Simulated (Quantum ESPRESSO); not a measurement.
# Tuning a hybrid functional on AlAs

How does the gap of AlAs depend on the share of exact exchange in a hybrid functional?

Main program and level: Quantum ESPRESSO 7.5; DFT PBE, scalar-relativistic, plane waves, PseudoDojo norm-conserving pseudopotentials, table sr-pbe-0.4.1-standard, in the first sound run; inputs show where later runs differ.

## (1) The structure

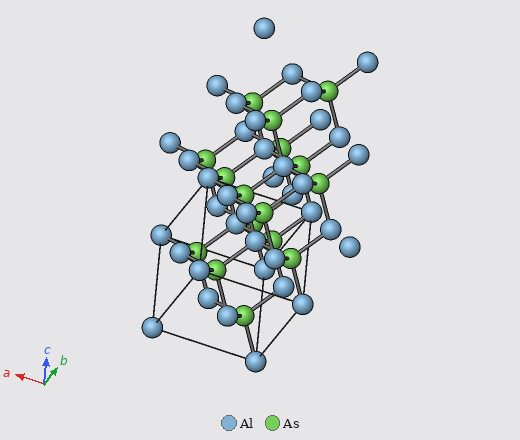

The cell as given, from a free direction (aluminium light blue, arsenic green). 1×2×2 cells are drawn. This picture shows the conventional cell, with its axes. Bonds to atoms that aren't drawn are left out. Some periodic images of atoms are drawn too.

## (2) Ground state

The semilocal ground state, on a finer mesh, as the point of departure.

The input, scf.in:

```
&CONTROL
  calculation = 'scf'
  prefix      = 'x'
  outdir      = './tmp'
  pseudo_dir  = './pseudo'
  tprnfor     = .true.
  tstress     = .true.
/
&SYSTEM
  ibrav       = 0
  nat         = 2
  ntyp        = 2
  ecutwfc     = 84.0
  occupations = 'fixed'
  nbnd        = 11
/
&ELECTRONS
  conv_thr         = 1.0d-12
  mixing_beta      = 0.7
  electron_maxstep = 100
/
ATOMIC_SPECIES
 Al     26.9815  Al.upf
 As     74.9216  As.upf
CELL_PARAMETERS angstrom
     0.000000000    2.830400000    2.830400000
     2.830400000    0.000000000    2.830400000
     2.830400000    2.830400000    0.000000000
ATOMIC_POSITIONS crystal
 Al     0.000000000   0.000000000   0.000000000
 As     0.750000000   0.750000000   0.750000000
K_POINTS automatic
 8 8 8 0 0 0
```

The run is started by

```
OMP_NUM_THREADS=1 mpirun -n 4 pw.x -nk 4 -in scf.in > scf.out
```

Output:

```text
Program PWSCF v.7.5

     This program is part of the open-source Quantum ESPRESSO suite
     for quantum simulation of materials; please cite
         "P. Giannozzi et al., J. Phys.:Condens. Matter 21 395502 (2009);
         "P. Giannozzi et al., J. Phys.:Condens. Matter 29 465901 (2017);
         "P. Giannozzi et al., J. Chem. Phys. 152 154105 (2020);
     in publications or presentations arising from this work. More details at

     Message from routine setup:
     using ibrav=0 with symmetry is DISCOURAGED, use correct ibrav instead

     G-vector sticks info
     --------------------
     sticks:   dense  smooth     PW     G-vecs:    dense   smooth      PW
     Sum        1333    1333    379                31879    31879    5029

     Using Slab Decomposition

     bravais-lattice index     =            0
     lattice parameter (alat)  =       7.5642  a.u.
     unit-cell volume          =     306.0343 (a.u.)^3
     number of atoms/cell      =            2
     number of atomic types    =            2
     number of electrons       =        18.00
     number of Kohn-Sham states=           11
     kinetic-energy cutoff     =      84.0000  Ry
     charge density cutoff     =     336.0000  Ry
     scf convergence threshold =      1.0E-12
     mixing beta               =       0.7000
     number of iterations used =            8  plain     mixing
     Exchange-correlation= PBE
                           (   1   4   3   4   0   0   0)

     celldm(1)=   7.564177  celldm(2)=   0.000000  celldm(3)=   0.000000
     celldm(4)=   0.000000  celldm(5)=   0.000000  celldm(6)=   0.000000

     crystal axes: (cart. coord. in units of alat)
               a(1) = (   0.000000   0.707107   0.707107 )
               a(2) = (   0.707107   0.000000   0.707107 )
               a(3) = (   0.707107   0.707107   0.000000 )

     reciprocal axes: (cart. coord. in units 2 pi/alat)
               b(1) = ( -0.707107  0.707107  0.707107 )
               b(2) = (  0.707107 -0.707107  0.707107 )
               b(3) = (  0.707107  0.707107 -0.707107 )

     PseudoPot. # 1 for Al read from file:
     ./pseudo/Al.upf
     Pseudo is Norm-conserving + core correction, Zval =  3.0
     Using radial grid of 1876 points,  6 beta functions with:
                l(1) =   0
                l(2) =   0
                l(3) =   1
                l(4) =   1
                l(5) =   2
                l(6) =   2

     PseudoPot. # 2 for As read from file:
     ./pseudo/As.upf
     Pseudo is Norm-conserving + core correction, Zval = 15.0
     Using radial grid of 1358 points,  6 beta functions with:
                l(1) =   0
                l(2) =   0
                l(3) =   1
                l(4) =   1
                l(5) =   2
                l(6) =   2

     atomic species   valence    mass     pseudopotential
     Al                3.00    26.98150     Al( 1.00)
     As               15.00    74.92160     As( 1.00)

     24 Sym. Ops. (no inversion) found

   Cartesian axes

     site n.     atom                  positions (alat units)
         1        Al     tau(   1) = (   0.0000000   0.0000000   0.0000000  )
         2        As     tau(   2) = (   1.0606602   1.0606602   1.0606602  )

     number of k points=    29
                       cart. coord. in units 2pi/alat
        k(    1) = (   0.0000000   0.0000000   0.0000000), wk =   0.0039062
        k(    2) = (   0.0883883   0.0883883  -0.0883883), wk =   0.0312500
        k(    3) = (   0.1767767   0.1767767  -0.1767767), wk =   0.0312500
        k(    4) = (   0.2651650   0.2651650  -0.2651650), wk =   0.0312500
        k(    5) = (  -0.3535534  -0.3535534   0.3535534), wk =   0.0156250
        k(    6) = (   0.1767767   0.0000000   0.0000000), wk =   0.0234375
        k(    7) = (   0.2651650   0.0883883  -0.0883883), wk =   0.0937500
        k(    8) = (   0.3535534   0.1767767  -0.1767767), wk =   0.0937500
        k(    9) = (  -0.2651650  -0.4419417   0.4419417), wk =   0.0937500
        k(   10) = (  -0.1767767  -0.3535534   0.3535534), wk =   0.0937500
        k(   11) = (  -0.0883883  -0.2651650   0.2651650), wk =   0.0937500
        k(   12) = (   0.0000000  -0.1767767   0.1767767), wk =   0.0468750
        k(   13) = (   0.3535534   0.0000000   0.0000000), wk =   0.0234375
        k(   14) = (   0.4419417   0.0883883  -0.0883883), wk =   0.0937500
        k(   15) = (  -0.1767767  -0.5303301   0.5303301), wk =   0.0937500
        k(   16) = (  -0.0883883  -0.4419417   0.4419417), wk =   0.0937500
[...]
k(   22) = (   0.3535534   0.1767767   0.0000000), wk =   0.0937500
        k(   23) = (  -0.2651650  -0.4419417   0.6187184), wk =   0.1875000
        k(   24) = (  -0.1767767  -0.3535534   0.5303301), wk =   0.0937500
        k(   25) = (  -0.1767767  -0.5303301   0.7071068), wk =   0.0937500
        k(   26) = (  -0.0883883  -0.4419417   0.6187184), wk =   0.1875000
        k(   27) = (   0.0000000  -0.3535534   0.5303301), wk =   0.0937500
        k(   28) = (  -0.7071068   0.1767767  -0.0000000), wk =   0.0468750
        k(   29) = (  -0.7071068   0.3535534   0.0000000), wk =   0.0234375

     Dense  grid:    31879 G-vectors     FFT dimensions: (  45,  45,  45)

     Initial potential from superposition of free atoms

     starting charge      17.9973, renormalised to      18.0000
     Starting wfcs are   13 randomized atomic wfcs

     per-process dynamical memory:    28.6 Mb

     Self-consistent Calculation

     iteration #  1     ecut=    84.00 Ry     beta= 0.70
     Davidson diagonalization with overlap
     ethr =  1.00E-02,  avg # of iterations =  3.5

     Threshold (ethr) on eigenvalues was too large:
     Diagonalizing with lowered threshold

     Davidson diagonalization with overlap
     ethr =  3.43E-04,  avg # of iterations =  3.0

     total energy              =    -216.82928533 Ry
     estimated scf accuracy    <       0.06365087 Ry

     iteration #  2     ecut=    84.00 Ry     beta= 0.70
     Davidson diagonalization with overlap
     ethr =  3.54E-04,  avg # of iterations =  2.0

     total energy              =    -216.83847162 Ry
     estimated scf accuracy    <       0.00612434 Ry

     iteration #  3     ecut=    84.00 Ry     beta= 0.70
     Davidson diagonalization with overlap
     ethr =  3.40E-05,  avg # of iterations =  2.9

     total energy              =    -216.83963878 Ry
     estimated scf accuracy    <       0.00034332 Ry

     iteration #  4     ecut=    84.00 Ry     beta= 0.70
     Davidson diagonalization with overlap
     ethr =  1.91E-06,  avg # of iterations =  4.8

     total energy              =    -216.83966112 Ry
     estimated scf accuracy    <       0.00001639 Ry

     iteration #  5     ecut=    84.00 Ry     beta= 0.70
     Davidson diagonalization with overlap
     ethr =  9.10E-08,  avg # of iterations =  2.6

     total energy              =    -216.83966592 Ry
     estimated scf accuracy    <       0.00000097 Ry

     iteration #  6     ecut=    84.00 Ry     beta= 0.70
     Davidson diagonalization with overlap
     ethr =  5.41E-09,  avg # of iterations =  2.2

     total energy              =    -216.83966605 Ry
     estimated scf accuracy    <       0.00000008 Ry

     iteration #  7     ecut=    84.00 Ry     beta= 0.70
     Davidson diagonalization with overlap
     ethr =  4.40E-10,  avg # of iterations =  3.6

     total energy              =    -216.83966608 Ry
     estimated scf accuracy    <       0.00000002 Ry

     iteration #  8     ecut=    84.00 Ry     beta= 0.70
     Davidson diagonalization with overlap
     ethr =  1.34E-10,  avg # of iterations =  2.0

     total energy              =    -216.83966609 Ry
     estimated scf accuracy    <          1.5E-10 Ry

     iteration #  9     ecut=    84.00 Ry     beta= 0.70
     Davidson diagonalization with overlap
     ethr =  8.08E-13,  avg # of iterations =  4.6

     total energy              =    -216.83966609 Ry
     estimated scf accuracy    <          5.0E-11 Ry

     iteration # 10     ecut=    84.00 Ry     beta= 0.70
     Davidson diagonalization with overlap
     ethr =  2.77E-13,  avg # of iterations =  2.0

     End of self-consistent calculation

          k = 0.0000 0.0000 0.0000 (  3943 PWs)   bands (ev):

   -27.9588 -27.9588 -27.9588 -27.9475 -27.9475  -5.3694   6.5003   6.5003
     6.5003   8.5462  10.7973

          k = 0.0884 0.0884-0.0884 (  3945 PWs)   bands (ev):

   -27.9587 -27.9586 -27.9586 -27.9475 -27.9475  -5.2168   5.0741   6.3395
     6.3395   9.2931  11.0795

          k = 0.1768 0.1768-0.1768 (  3966 PWs)   bands (ev):

   -27.9586 -27.9583 -27.9583 -27.9474 -27.9474  -4.7934   3.1168   6.0220
     6.0220   9.1176  11.4209

          k = 0.2652 0.2652-0.2652 (  3954 PWs)   bands (ev):

   -27.9585 -27.9580 -27.9580 -27.9474 -27.9474  -4.2460   1.5697   5.7685
     5.7685   8.7740  11.3063

          k =-0.3536-0.3536 0.3536 (  3996 PWs)   bands (ev):

   -27.9585 -27.9579 -27.9579 -27.9473 -27.9473  -3.9536   0.9349   5.6763
     5.6763   8.6444  11.1897

          k = 0.1768 0.0000 0.0000 (  3947 PWs)   bands (ev):

   -27.9589 -27.9585 -27.9585 -27.9476 -27.9474  -5.1656   5.1206   6.0022
     6.0022   9.9606  10.1557

          k = 0.2652 0.0884-0.0884 (  3965 PWs)   bands (ev):

   -27.9589 -27.9582 -27.9582 -27.9476 -27.9473  -4.8301   3.6229   5.6173
     5.6555   9.8536  10.6438

          k = 0.3536 0.1768-0.1768 (  3984 PWs)   bands (ev):

   -27.9587 -27.9580 -27.9578 -27.9476 -27.9472  -4.3099   2.0520   5.1821
     5.3954   9.5654  11.0569

          k =-0.2652-0.4419 0.4419 (  3979 PWs)   bands (ev):

   -27.9585 -27.9579 -27.9577 -27.9474 -27.9472  -3.8930   1.1198   4.8037
     5.4064   9.4268  10.9802

          k =-0.1768-0.3536 0.3536 (  3967 PWs)   bands (ev):

   -27.9584 -27.9579 -27.9578 -27.9473 -27.9473  -3.9947   1.3314   4.6635
     5.6388   9.5308  11.1264

          k =-0.0884-0.2652 0.2652 (  3971 PWs)   bands (ev):

   -27.9585 -27.9582 -27.9580 -27.9475 -27.9473  -4.4956   2.5353   4.8370
     6.0112   9.8297  11.5500

          k = 0.0000-0.1768 0.1768 (  3973 PWs)   bands (ev):

   -27.9587 -27.9585 -27.9583 -27.9475 -27.9474  -4.9725   4.0536   5.4458
     6.3361   9.9454  10.9616

          k = 0.3536 0.0000 0.0000 (  3976 PWs)   bands (ev):

   -27.9592 -27.9578 -27.9578 -27.9478 -27.9471  -4.5947   3.2902   5.1593
     5.1593   9.0913  10.2783

          k = 0.4419 0.0884-0.0884 (  3986 PWs)   bands (ev):

   -27.9591 -27.9575 -27.9575 -27.9478 -27.9469  -4.1558   2.2731   4.5416
     4.8884   9.0237  10.2752

          k =-0.1768-0.5303 0.5303 (  3983 PWs)   bands (ev):

   -27.9588 -27.9575 -27.9573 -27.9477 -27.9470  -3.7239   1.4594   3.7748
     4.8871   9.0671  11.6762

          k =-0.0884-0.4419 0.4419 (  3979 PWs)   bands (ev):

   -27.9584 -27.9578 -27.9575 -27.9475 -27.9472  -3.6618   1.3821   3.3589
     5.1529   9.3595  12.3925

          k = 0.0000-0.3536 0.3536 (  3955 PWs)   bands (ev):

[...]
k = 0.5303-0.0000 0.0000 (  3988 PWs)   bands (ev):

[...]
k =-0.0884-0.6187 0.6187 (  3990 PWs)   bands (ev):

[...]
k = 0.0000-0.5303 0.5303 (  3995 PWs)   bands (ev):

[...]
k =-0.7071 0.0000 0.0000 (  3984 PWs)   bands (ev):

[...]
k = 0.3536 0.1768 0.0000 (  3978 PWs)   bands (ev):

   -27.9589 -27.9579 -27.9578 -27.9477 -27.9471  -4.4393   2.7390   4.5492
     5.5255  10.1023  10.7781

          k =-0.2652-0.4419 0.6187 (  3980 PWs)   bands (ev):

   -27.9586 -27.9578 -27.9575 -27.9476 -27.9471  -3.9467   1.7256   3.9644
     5.1438  10.1860  10.9674

          k =-0.1768-0.3536 0.5303 (  3974 PWs)   bands (ev):

   -27.9584 -27.9579 -27.9574 -27.9475 -27.9472  -3.6923   1.2457   3.8137
     4.9605  10.1743  10.7528

          k =-0.1768-0.5303 0.7071 (  3979 PWs)   bands (ev):

   -27.9591 -27.9574 -27.9572 -27.9478 -27.9469  -3.7546   1.6899   3.9480
     4.4642   9.3117  10.2226

          k =-0.0884-0.4419 0.6187 (  3987 PWs)   bands (ev):

   -27.9587 -27.9577 -27.9570 -27.9477 -27.9470  -3.4814   1.3998   3.2994
     4.3005   9.7200  11.6199

          k = 0.0000-0.3536 0.5303 (  3987 PWs)   bands (ev):

   -27.9584 -27.9580 -27.9572 -27.9476 -27.9471  -3.5789   1.5196   3.1548
     4.6170  10.1757  11.7820

          k =-0.7071 0.1768-0.0000 (  3982 PWs)   bands (ev):

   -27.9592 -27.9572 -27.9569 -27.9479 -27.9468  -3.3902   1.2255   3.8096
     3.9637   9.0017   9.9087

          k =-0.7071 0.3536 0.0000 (  3996 PWs)   bands (ev):

   -27.9584 -27.9580 -27.9569 -27.9477 -27.9470  -3.3742   1.4191   3.3264
     3.6795  10.8319  12.1487

     highest occupied, lowest unoccupied level (ev):     6.5003    7.9396

!    total energy              =    -216.83966609 Ry
     estimated scf accuracy    <          3.5E-13 Ry

     The total energy is the sum of the following terms:
     one-electron contribution =    -135.00582601 Ry
     hartree contribution      =      74.91365674 Ry
     xc contribution           =     -49.70877077 Ry
     ewald contribution        =    -107.03872604 Ry

     convergence has been achieved in  10 iterations

     Forces acting on atoms (cartesian axes, Ry/au):

     atom    1 type  1   force =     0.00000000    0.00000000   -0.00000000
     atom    2 type  2   force =    -0.00000000   -0.00000000    0.00000000

     Total force =     0.000000     Total SCF correction =     0.000000

     Computing stress (Cartesian axis) and pressure

          total   stress  (Ry/bohr**3)                   (kbar)     P=       25.65
   0.00017438   0.00000000   0.00000000           25.65        0.00        0.00
   0.00000000   0.00017438   0.00000000            0.00       25.65        0.00
  -0.00000000   0.00000000   0.00017438           -0.00        0.00       25.65

     Writing all to output data dir ./tmp/x.save/ :
     XML data file, charge density, pseudopotentials, collected wavefunctions

   JOB DONE.
```

Run time: 7.8 s. Hardware: 4 MPI ranks of Arm Neoverse V2, shared host; peak memory 0.08 GiB; 31 s of CPU time.

This step gave:

```
free energy                  : -2950.2540 eV
energy per atom              : -1475.1270 eV
volume per atom              : 22.67 Å³
pressure                     : 2.565 GPa
gap on the ground-state mesh : 1.439 eV
```

At this level the gap is 1.44 eV on the k-mesh of the self-consistent run, which can miss the band edges.

(Continued in part 2 of 3.)

[Launcher and loader lines and one remark on files are left out of these logs.]

[Logs are printed without paths, hosts, clocks, repeated set-up lines and the standing remarks that a program may print on its own settings, such as how far it seeks lower states.]

[Hosts, paths, dates, database ids (printed as entryN), source tags and the programs' standing remarks are cut or masked in the printed files.]
